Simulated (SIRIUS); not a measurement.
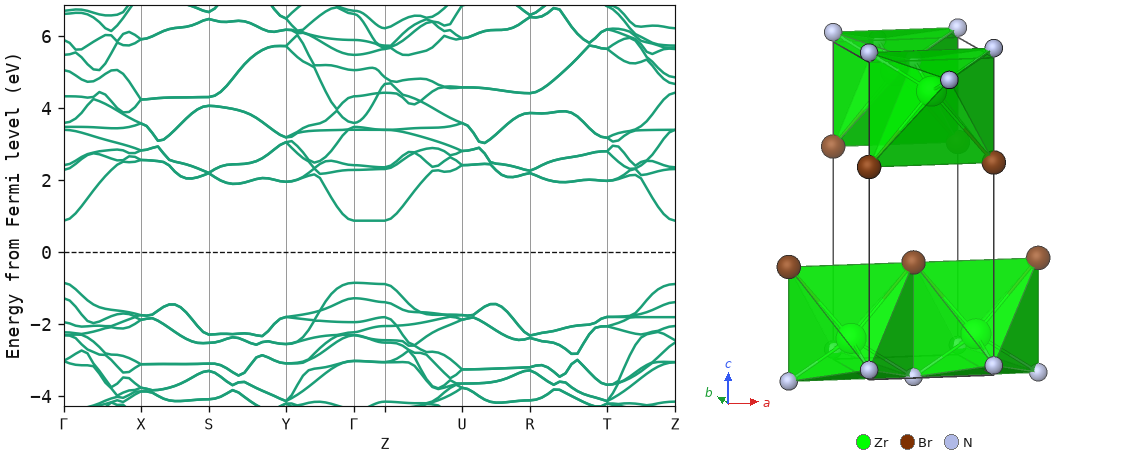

Band structure, beside the structure. Energies are counted from the Fermi level. The path runs straight from each named point to the next.

System: ZrNBr, space group Pmmn, 6 atoms in the cell; a = 3.62 Å, b = 4.12 Å, c = 9.02 Å, α = 90.00°, β = 90.00°, γ = 90.00°.

Level of theory: LDA, all-electron FP-LAPW, no spin polarisation, no spin-orbit coupling, 5×5×2 k mesh; code SIRIUS.

**Is there a gap? Give its size, its kind and where the band edges lie.**

The material is gapped. The gap along this path is 1.73 eV and direct: both edges lie at Γ. At Z the top valence band lies only 0.03 eV lower.

**What are the direct gaps at S, U and R?**

The direct gaps are 4.48 eV at S, 4.16 eV at U and 4.51 eV at R.

Spin-orbit coupling is left out, which matters for Br. LDA, GGA and most meta-GGA functionals understate gaps. The cell is a database's computed one. In reduced coordinates of the cell that was run, X is (0.5, 0, 0), S is (0.5, 0.5, 0), Y is (0, 0.5, 0), Z is (0, 0, 0.5), U is (0.5, 0, 0.5), R is (0.5, 0.5, 0.5) and T is (0, 0.5, 0.5).

Timing: the LDA band structure behind this (6 atoms in its input) took 48 min on one thread of Arm Neoverse V2. The host was shared, so the time is rough.
